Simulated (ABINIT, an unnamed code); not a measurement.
# A GW chain in ABINIT: TiO2 (Anatase), part 2 of 3

Aim: the G0W0 gap of TiO2 (Anatase) on PBE, step by step.

ABINIT 10.8.3; PBE and many-body steps on it, plane waves. Known limits of the many-body steps: not at the basis limit.

So far. Step 2 (Ground state): The gap is indirect, with the least direct gap 0.31 eV higher.

## (3) Bands along the symmetry lines

Level of this step: DFT, PBE, plane waves, norm-conserving pseudopotentials (ABINIT).

The cheap functional maps the bands first; the places of the edges decide which points the dearer methods must see.

Contents of run.abi:

```
acell 3*1.0 Angstrom
rprim 
  -1.892100000000 1.892100000000 4.757300000000
  1.892100000000 -1.892100000000 4.757300000000
  1.892100000000 1.892100000000 -4.757300000000
ntypat 2
znucl 22 8
natom 6
typat 1 1 2 2 2 2
xred 
  0.000000000000 0.000000000000 0.000000000000
  0.750000000000 0.250000000000 0.500000000000
  0.208100000000 0.208100000000 0.000000000000
  0.958100000000 0.458100000000 0.500000000000
  0.541900000000 0.041900000000 0.500000000000
  0.791900000000 0.791900000000 0.000000000000
pp_dirpath "pseudos"
pseudos "Ti.upf, O.upf"
ecut 38
iscf -2
irdden 1
kptopt 0
nkpt 76
kpt 
  0.00000000 0.00000000 0.00000000
  0.00000000 0.00000000 0.06250000
  0.00000000 0.00000000 0.12500000
  0.00000000 0.00000000 0.18750000
  0.00000000 0.00000000 0.25000000
  0.00000000 0.00000000 0.31250000
  0.00000000 0.00000000 0.37500000
  0.00000000 0.00000000 0.43750000
  0.00000000 0.00000000 0.50000000
  0.03125000 0.03125000 0.46875000
  0.06250000 0.06250000 0.43750000
  0.09375000 0.09375000 0.40625000
  0.12500000 0.12500000 0.37500000
  0.15625000 0.15625000 0.34375000
  0.18750000 0.18750000 0.31250000
  0.21875000 0.21875000 0.28125000
  0.25000000 0.25000000 0.25000000
  0.21875000 0.28125000 0.21875000
  0.18750000 0.31250000 0.18750000
  0.15625000 0.34375000 0.15625000
  0.12500000 0.37500000 0.12500000
  0.09375000 0.40625000 0.09375000
  0.06250000 0.43750000 0.06250000
  0.03125000 0.46875000 0.03125000
  0.00000000 0.50000000 0.00000000
  0.00000000 0.43750000 0.00000000
  0.00000000 0.37500000 0.00000000
  0.00000000 0.31250000 0.00000000
  0.00000000 0.25000000 0.00000000
  0.00000000 0.18750000 0.00000000
  0.00000000 0.12500000 0.00000000
  0.00000000 0.06250000 0.00000000
  0.00000000 0.00000000 0.00000000
  0.06250000 0.06250000 -0.06250000
  0.12500000 0.12500000 -0.12500000
  0.18750000 0.18750000 -0.18750000
  0.25000000 0.25000000 -0.25000000
  0.31250000 0.31250000 -0.31250000
  0.37500000 0.37500000 -0.37500000
  0.43750000 0.43750000 -0.43750000
  0.50000000 0.50000000 -0.50000000
  0.47369330 0.52630670 -0.47369330
  0.44738660 0.55261340 -0.44738660
  0.42107990 0.57892010 -0.42107990
  0.39477321 0.60522679 -0.39477321
  0.36846651 0.63153349 -0.36846651
  0.34215981 0.65784019 -0.34215981
  0.31585311 0.68414689 -0.31585311
  0.28954641 0.71045359 -0.28954641
  -0.28954641 0.28954641 0.28954641
  -0.25335311 0.25335311 0.25335311
  -0.21715981 0.21715981 0.21715981
  -0.18096651 0.18096651 0.18096651
  -0.14477320 0.14477320 0.14477320
  -0.10857990 0.10857990 0.10857990
  -0.07238660 0.07238660 0.07238660
  -0.03619330 0.03619330 0.03619330
  0.00000000 0.00000000 0.00000000
  0.00000000 0.00000000 0.50000000
  -0.00988660 0.00988660 0.50000000
  -0.01977321 0.01977321 0.50000000
  -0.02965981 0.02965981 0.50000000
  -0.03954642 0.03954642 0.50000000
  -0.04943302 0.04943302 0.50000000
  -0.05931962 0.05931962 0.50000000
  -0.06920623 0.06920623 0.50000000
  -0.07909283 0.07909283 0.50000000
  0.50000000 0.50000000 -0.07909283
  0.50000000 0.50000000 -0.13170623
  0.50000000 0.50000000 -0.18431962
  0.50000000 0.50000000 -0.23693302
  0.50000000 0.50000000 -0.28954642
  0.50000000 0.50000000 -0.34215981
  0.50000000 0.50000000 -0.39477321
  0.50000000 0.50000000 -0.44738660
  0.50000000 0.50000000 -0.50000000
istwfk *1
nband 31
nbdbuf 2
tolwfr 1e-08
nstep 40
prtwf 0
prtvol 0
indata_prefix "in"
outdata_prefix "out"
tmpdata_prefix "tmp"
```

Launch:

```sh
$ OMP_NUM_THREADS=1 mpirun -n 4 abinit run.abi > log
```

Numbers of over 12 decimals in the logs are rounded to 6 here.

The program printed:

```text
.Version 10.8.3 of ABINIT. v10.8.2 released Aug 2026.

 Symmetries : space group I4_1/a m d (#141); Bravais tI (body-center tetrag.)
[... echo of the input left out ...]
== DATASET  1 ==================================================================
-   mpi_nproc: 4, omp_nthreads: 1 (-1 if OMP is not activated)

--- !DatasetInfo
iteration_state: {dtset: 1, }
dimensions: {natom: 6, nkpt: 76, mband: 31, nsppol: 1, nspinor: 1, nspden: 1, mpw: 5174, }
cutoff_energies: {ecut:  38.0, pawecutdg:  -1.0, }
electrons: {nelect:   4.80000000E+01, charge:   0.00000000E+00, occopt:   1.00000000E+00, tsmear:   1.00000000E-02, }

 Real(R)+Recip(G) space primitive vectors, cartesian coordinates (Bohr,Bohr^-1):
 R(1)= -3.5755508  3.5755508  8.9899941  G(1)=  0.0000000  0.1398386  0.0556174
 R(2)=  3.5755508 -3.5755508  8.9899941  G(2)=  0.1398386  0.0000000  0.0556174
 R(3)=  3.5755508  3.5755508 -8.9899941  G(3)=  0.1398386  0.1398386  0.0000000
 Unit cell volume ucvol=  4.5973260E+02 bohr^3
 Angles (23,13,12)=  1.39434593E+02  1.39434593E+02  5.87128032E+01 degrees

 getcut: wavevector=  0.0000  0.0000  0.0000  ngfft=  60  60  60
         ecut(hartree)=     38.000   => boxcut(ratio)=   2.09654

--- Pseudopotential description ------------------------------------------------
- Ti Generated using ONCVPSP code by D. R. Hamann
- 22.00000  12.00000  171031                  znucl, zion, pspdat
12 -101130 2 -1 1586                          pspcod,pspxc,lmax,lloc,mmax
     nproj     2     2     2
  pspatm : epsatm=   14.68144553
         --- l  ekb(1:nproj) -->
             0   11.362348    1.263639
             1    1.975402   -0.084666
             2   -5.186090   -1.477451
 pspatm: atomic psp has been read  and splines computed

- O Generated using ONCVPSP code by D. R. Hamann
-  8.00000   6.00000  171031                  znucl, zion, pspdat
12 -101130 2 -1 936                           pspcod,pspxc,lmax,lloc,mmax
     nproj     2     2     1
  pspatm : epsatm=    6.19545534
         --- l  ekb(1:nproj) -->
[...]
2   -1.331955
 pspatm: atomic psp has been read  and splines computed

--------------------------------------------------------------------------------

================================================================================
 prteigrs : about to open file out_EIG
 Non-SCF case, kpt    1 (  0.00000  0.00000  0.00000), residuals and eigenvalues=
  8.80E-09  3.41E-09  8.12E-09  4.55E-09  6.70E-09  5.07E-09  6.60E-09  2.55E-09
  8.75E-09  6.50E-09  4.37E-09  5.19E-09  3.05E-09  4.58E-09  9.65E-09  3.99E-09
  5.15E-09  5.34E-09  9.92E-09  4.23E-09  6.85E-09  4.27E-09  4.12E-09  6.23E-09
  6.43E-09  8.56E-09  9.13E-09  6.72E-09  6.84E-09  6.92E-09  9.76E-05
 -1.9185E+00 -1.9163E+00 -1.0546E+00 -1.0458E+00 -1.0458E+00 -1.0432E+00
 -1.0432E+00 -1.0400E+00 -4.9493E-01 -4.5758E-01 -4.5221E-01 -4.3977E-01
[...]
1.0230E-01  1.0230E-01  1.0539E-01  1.0539E-01  1.4716E-01  1.4716E-01
  2.4407E-01  2.4407E-01  2.9217E-01  2.9217E-01  3.0912E-01  3.0912E-01
  3.3636E-01

--- !ResultsGS
iteration_state: {dtset: 1, }
comment   : Summary of ground state results
lattice_vectors:
- [ -3.5755508,   3.5755508,   8.9899941, ]
- [  3.5755508,  -3.5755508,   8.9899941, ]
- [  3.5755508,   3.5755508,  -8.9899941, ]
lattice_lengths: [  10.31451,   10.31451,   10.31451, ]
lattice_angles: [139.435, 139.435,  58.713, ] # degrees, (23, 13, 12)
lattice_volume:   4.5973260E+02
convergence: {deltae:  0.000E+00, res2:  0.000E+00, residm:  9.996E-09, diffor:  0.000E+00, }
etotal    :  -1.85216948E+02
entropy   :   0.00000000E+00
fermie    :   1.50508157E-01
cartesian_stress_tensor: null
pressure_GPa: null
xred      :
- [  0.0000E+00,   0.0000E+00,   0.0000E+00, Ti]
- [  7.5000E-01,   2.5000E-01,   5.0000E-01, Ti]
- [  2.0810E-01,   2.0810E-01,  -3.2879E-19,  O]
- [  9.5810E-01,   4.5810E-01,   5.0000E-01,  O]
- [  5.4190E-01,   4.1900E-02,   5.0000E-01,  O]
- [  7.9190E-01,   7.9190E-01,  -1.2512E-18,  O]
cartesian_forces: null
force_length_stats: {min: null, max: null, mean: null, }

 Integrated electronic density in atomic spheres:
 ------------------------------------------------
 Atom  Sphere_radius  Integrated_density
[...]
================================================================================

 ----iterations are completed or convergence reached----

 Mean square residual over all n,k,spin=   62.310E-10; max=  99.956E-10
 reduced coordinates (array xred) for    6 atoms
[...]
0.541900000000      0.041900000000      0.500000000000
       0.791900000000      0.791900000000     -0.000000000000

 cartesian coordinates (angstrom) at end:
    1      0.000000     0.000000     0.000000
    2      0.000000     1.892100     2.378650
    3      0.000000    -0.000000     1.979988
    4      0.000000     1.892100     4.358638
    5     -0.000000     1.892100     0.398662
    6      0.000000    -0.000000     7.534612
 length scales=  1.889726125908  1.889726125908  1.889726125908 bohr
              =  1.000000000000  1.000000000000  1.000000000000 angstroms
 prteigrs : about to open file out_EIG
 Eigenvalues (hartree) for nkpt=  76  k points:
 kpt#   1, nband= 31, wtk=  1.00000, kpt=  0.0000  0.0000  0.0000 (reduced coord)
[...]
kpt#   2, nband= 31, wtk=  1.00000, kpt=  0.0000  0.0000  0.0625 (reduced coord)
[...]
kpt#   3, nband= 31, wtk=  1.00000, kpt=  0.0000  0.0000  0.1250 (reduced coord)
[...]
kpt#  75, nband= 31, wtk=  1.00000, kpt=  0.5000  0.5000 -0.4474 (reduced coord)
[...]
0.24693    0.24693    0.29047    0.29047    0.30424    0.30424    0.34251
 kpt#  76, nband= 31, wtk=  1.00000, kpt=  0.5000  0.5000 -0.5000 (reduced coord)
[...]
-0.47333   -0.47333   -0.44981   -0.44981    0.01469    0.01469    0.01653    0.01653
   0.07689    0.07689    0.10230    0.10230    0.10539    0.10539    0.14716    0.14716
   0.24407    0.24407    0.29217    0.29217    0.30912    0.30912    0.33636

== END DATASET(S) ==============================================================
================================================================================

 -outvars: echo values of variables after computation  --------
            nband          31
             nkpt          76
          spgroup         141
 [... the other variables as echoed above ...]

 Calculation completed.
```

Numbers from this step:

* gap: 2.141 eV
* k of the valence top: 0, 0, 0.4375
* k of the conduction bottom: 0, 0, 0
* least direct gap: 2.492 eV

The gap is 2.141 eV, −0.045 eV from the run before at this level.

The electronic bands at the labelled points (eV, zero at the top of the highest filled band):

```
     point  band 21  band 22  band 23  band 24  band 25  band 26  band 27  band 28
         Γ    -0.78    -0.78    -0.48    -0.48     2.14     2.89     4.02     4.02
         X    -2.07    -2.07    -0.05    -0.05     3.38     3.38     3.85     3.85
         P    -1.60    -1.60    -0.24    -0.24     3.61     3.61     3.64     3.64
         N    -1.96    -0.95    -0.86    -0.65     3.27     3.58     3.60     3.70
         Γ    -0.78    -0.78    -0.48    -0.48     2.14     2.89     4.02     4.02
         M    -1.27    -1.27    -0.14    -0.14     2.50     2.50     3.81     3.81
         S    -1.20    -0.94    -0.91    -0.84     3.24     3.52     3.60     3.66
jump to S0    -1.20    -0.94    -0.91    -0.84     3.24     3.52     3.60     3.66
         Γ    -0.78    -0.78    -0.48    -0.48     2.14     2.89     4.02     4.02
 jump to X    -2.07    -2.07    -0.05    -0.05     3.38     3.38     3.85     3.85
         R    -1.91    -1.91    -0.09    -0.09     3.35     3.35     3.79     3.79
 jump to G    -1.91    -1.91    -0.09    -0.09     3.35     3.35     3.79     3.79
         M    -1.27    -1.27    -0.14    -0.14     2.50     2.50     3.81     3.81
```

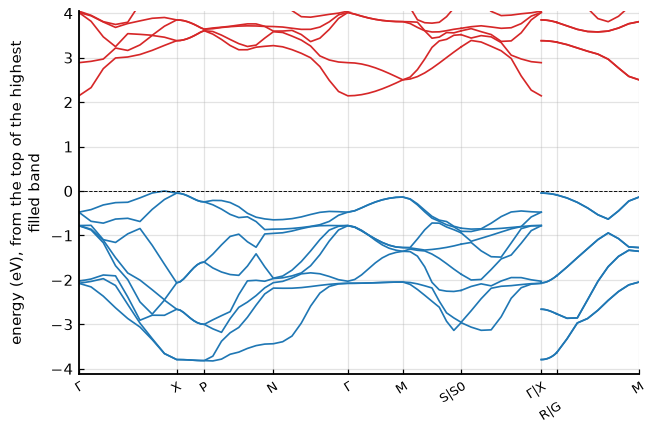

Electronic bands along the path; lines of filled and empty bands in two colours.

## (4) Empty states on the mesh, 4×4×4 mesh, 249 bands

The sums over transitions need many empty states on a uniform mesh; this step solves for them.

Contents of run.abi:

```
acell 3*1.0 Angstrom
rprim 
  -1.892100000000 1.892100000000 4.757300000000
  1.892100000000 -1.892100000000 4.757300000000
  1.892100000000 1.892100000000 -4.757300000000
ntypat 2
znucl 22 8
natom 6
typat 1 1 2 2 2 2
xred 
  0.000000000000 0.000000000000 0.000000000000
  0.750000000000 0.250000000000 0.500000000000
  0.208100000000 0.208100000000 0.000000000000
  0.958100000000 0.458100000000 0.500000000000
  0.541900000000 0.041900000000 0.500000000000
  0.791900000000 0.791900000000 0.000000000000
pp_dirpath "pseudos"
pseudos "Ti.upf, O.upf"
ecut 38
ngkpt 4 4 4
nshiftk 1
shiftk 0 0 0
kptopt 1
chksymbreak 0
iscf -2
irdden 1
istwfk *1
nband 249
nbdbuf 22
tolwfr 1e-09
nstep 60
prtvol 0
indata_prefix "in"
outdata_prefix "out"
tmpdata_prefix "tmp"
```

The program printed:

```text
.Version 10.8.3 of ABINIT. v10.8.2 released Aug 2026.

 Symmetries : space group I4_1/a m d (#141); Bravais tI (body-center tetrag.)
[... echo of the input left out ...]
== DATASET  1 ==================================================================
-   mpi_nproc: 4, omp_nthreads: 1 (-1 if OMP is not activated)

--- !DatasetInfo
iteration_state: {dtset: 1, }
dimensions: {natom: 6, nkpt: 13, mband: 249, nsppol: 1, nspinor: 1, nspden: 1, mpw: 5174, }
cutoff_energies: {ecut:  38.0, pawecutdg:  -1.0, }
electrons: {nelect:   4.80000000E+01, charge:   0.00000000E+00, occopt:   1.00000000E+00, tsmear:   1.00000000E-02, }

 Real(R)+Recip(G) space primitive vectors, cartesian coordinates (Bohr,Bohr^-1):
 R(1)= -3.5755508  3.5755508  8.9899941  G(1)=  0.0000000  0.1398386  0.0556174
 R(2)=  3.5755508 -3.5755508  8.9899941  G(2)=  0.1398386  0.0000000  0.0556174
 R(3)=  3.5755508  3.5755508 -8.9899941  G(3)=  0.1398386  0.1398386  0.0000000
 Unit cell volume ucvol=  4.5973260E+02 bohr^3
 Angles (23,13,12)=  1.39434593E+02  1.39434593E+02  5.87128032E+01 degrees

 getcut: wavevector=  0.0000  0.0000  0.0000  ngfft=  60  60  60
         ecut(hartree)=     38.000   => boxcut(ratio)=   2.09654

--- Pseudopotential description ------------------------------------------------
- Ti Generated using ONCVPSP code by D. R. Hamann
- 22.00000  12.00000  171031                  znucl, zion, pspdat
12 -101130 2 -1 1586                          pspcod,pspxc,lmax,lloc,mmax
     nproj     2     2     2
  pspatm : epsatm=   14.68144553
         --- l  ekb(1:nproj) -->
             0   11.362348    1.263639
             1    1.975402   -0.084666
             2   -5.186090   -1.477451
 pspatm: atomic psp has been read  and splines computed

- O Generated using ONCVPSP code by D. R. Hamann
-  8.00000   6.00000  171031                  znucl, zion, pspdat
12 -101130 2 -1 936                           pspcod,pspxc,lmax,lloc,mmax
     nproj     2     2     1
  pspatm : epsatm=    6.19545534
         --- l  ekb(1:nproj) -->
[...]
2   -1.331955
 pspatm: atomic psp has been read  and splines computed

--------------------------------------------------------------------------------

================================================================================
 prteigrs : about to open file out_EIG
 Non-SCF case, kpt    1 (  0.00000  0.00000  0.00000), residuals and eigenvalues=
  6.01E-11  6.76E-11  2.56E-10  2.71E-10  1.64E-10  2.39E-10  2.46E-10  2.14E-10
  5.80E-11  8.41E-11  1.21E-10  1.20E-10  1.46E-10  1.47E-10  1.90E-10  1.39E-10
  1.43E-10  2.53E-10  1.61E-10  2.06E-10  1.75E-10  2.61E-10  1.64E-10  1.55E-10
[...]
1.77E-03
 -1.9185E+00 -1.9163E+00 -1.0546E+00 -1.0458E+00 -1.0458E+00 -1.0432E+00
 -1.0432E+00 -1.0400E+00 -4.9493E-01 -4.5758E-01 -4.5221E-01 -4.3977E-01
  7.0812E-03  1.1453E-02  1.1453E-02  2.6319E-02  7.5837E-02  7.5837E-02
[...]
4.3627E+00  4.3627E+00  4.3972E+00  4.4031E+00  4.4081E+00  4.4081E+00
  4.4394E+00  4.4394E+00  4.4404E+00  4.5188E+00  4.5417E+00  4.5454E+00
[...]
prteigrs : prtvol=0 or 1, do not print more k-points.

--- !ResultsGS
iteration_state: {dtset: 1, }
comment   : Summary of ground state results
lattice_vectors:
- [ -3.5755508,   3.5755508,   8.9899941, ]
- [  3.5755508,  -3.5755508,   8.9899941, ]
- [  3.5755508,   3.5755508,  -8.9899941, ]
lattice_lengths: [  10.31451,   10.31451,   10.31451, ]
lattice_angles: [139.435, 139.435,  58.713, ] # degrees, (23, 13, 12)
lattice_volume:   4.5973260E+02
convergence: {deltae:  0.000E+00, res2:  0.000E+00, residm:  9.962E-10, diffor:  0.000E+00, }
etotal    :  -1.85216948E+02
entropy   :   0.00000000E+00
fermie    :   1.50508157E-01
cartesian_stress_tensor: null
pressure_GPa: null
xred      :
- [  0.0000E+00,   0.0000E+00,   0.0000E+00, Ti]
- [  7.5000E-01,   2.5000E-01,   5.0000E-01, Ti]
- [  2.0810E-01,   2.0810E-01,  -3.2879E-19,  O]
- [  9.5810E-01,   4.5810E-01,   5.0000E-01,  O]
- [  5.4190E-01,   4.1900E-02,   5.0000E-01,  O]
- [  7.9190E-01,   7.9190E-01,  -1.2512E-18,  O]
cartesian_forces: null
force_length_stats: {min: null, max: null, mean: null, }

 Integrated electronic density in atomic spheres:
 ------------------------------------------------
 Atom  Sphere_radius  Integrated_density
[...]
================================================================================

 ----iterations are completed or convergence reached----

 Mean square residual over all n,k,spin=   39.206E-11; max=  99.618E-11
 reduced coordinates (array xred) for    6 atoms
[...]
0.541900000000      0.041900000000      0.500000000000
       0.791900000000      0.791900000000     -0.000000000000

 cartesian coordinates (angstrom) at end:
    1      0.000000     0.000000     0.000000
    2      0.000000     1.892100     2.378650
    3      0.000000    -0.000000     1.979988
    4      0.000000     1.892100     4.358638
    5     -0.000000     1.892100     0.398662
    6      0.000000    -0.000000     7.534612
 length scales=  1.889726125908  1.889726125908  1.889726125908 bohr
              =  1.000000000000  1.000000000000  1.000000000000 angstroms
 prteigrs : about to open file out_EIG
 Eigenvalues (hartree) for nkpt=  13  k points:
 kpt#   1, nband=249, wtk=  0.01563, kpt=  0.0000  0.0000  0.0000 (reduced coord)
[...]
4.31828    4.35266    4.36272    4.36272    4.39716    4.40305    4.40812    4.40812
   4.43939    4.43939    4.44039    4.51875    4.54168    4.54539    4.56230    4.56389
   4.57333
 prteigrs : prtvol=0 or 1, do not print more k-points.

== END DATASET(S) ==============================================================
================================================================================

 -outvars: echo values of variables after computation  --------
            nband         249
             nkpt          13
          spgroup         141
 [... the other variables as echoed above ...]

 Calculation completed.
```

This step gave:

| Item | Value |
| --- | --- |
| gap | 2.189 eV |
| k of the valence top | 0.5, 0.5, 0 |
| k of the conduction bottom | 0, 0, 0 |
| least direct gap | 2.492 eV |
| k points computed | 13 |
| lowest point of the top converged band, above the valence top | 109.4788 eV |

On this mesh the gap is 2.189 eV.

(Part 2 of 3 ends here.)

[Paths, hosts, dates, memory and timing lines, banners, echoed tables and standing remarks are left out of the program output.]

[Logs are printed without paths, hosts, clocks, repeated set-up lines and the standing remarks that a program may print on its own settings, such as how far it seeks lower states.]

[Runs of the session that timed out or met a known fault of the program may be left out.]

[Hosts, paths, dates, database ids (printed as entryN), source tags and the programs' standing remarks are cut or masked in the printed files.]

[G0W0 gaps are taken among the corrected bands and points alone; a level outside them can change the order at an edge.]

[Where the unnamed code stands beside ABINIT at settings called matched, ABINIT's density can come from a denser mesh and the files from another edition; pairs whose starting gaps differed by over 0.03 eV were left out, so agreement reads better than it is.]
